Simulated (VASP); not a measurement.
# Electronic density of states of Ir₂P

Ir₂P (space group Fm3̄m, No. 225), a = 5.578 Å. Computed with optB86b-vdW in VASP (10 × 10 × 10 k-points). The cell was relaxed with optB86b-vdW. Zero is the Fermi level.

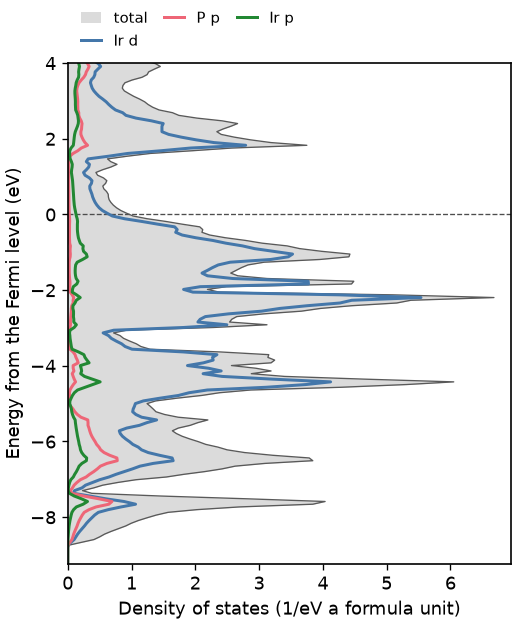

At the Fermi level there are 0.97 states per eV and formula unit; within 0.3 eV of it the states are mostly Ir d (about 70 %). That is little beside the 2.8 that the 2 eV below average. By $\gamma = \pi^2 k_B^2 N(E_F)/3$ this means an electronic heat capacity of 2.3 mJ/(mol K²) times the temperature, before electron–phonon coupling raises it. From about −8.7 eV up to zero the filled states follow one another without a break and hold 21 electrons a formula unit; taken together they are mostly Ir d (about 70 %). The run's other 2 electrons a formula unit lie deeper. The curves by orbital and the shares of the total count only what lies inside spheres round the atoms; the rest lies between them. The run leaves out spin–orbit coupling, which for Ir splits and shifts bands noticeably.

The run (VASP, SCF and DOS, optB86b-vdW, PIr2, 3 atoms, k-mesh 10×10×10, cutoff 400 eV) took 45 s on 2 MPI ranks of AMD EPYC 7R43 (Zen 3), shared host.
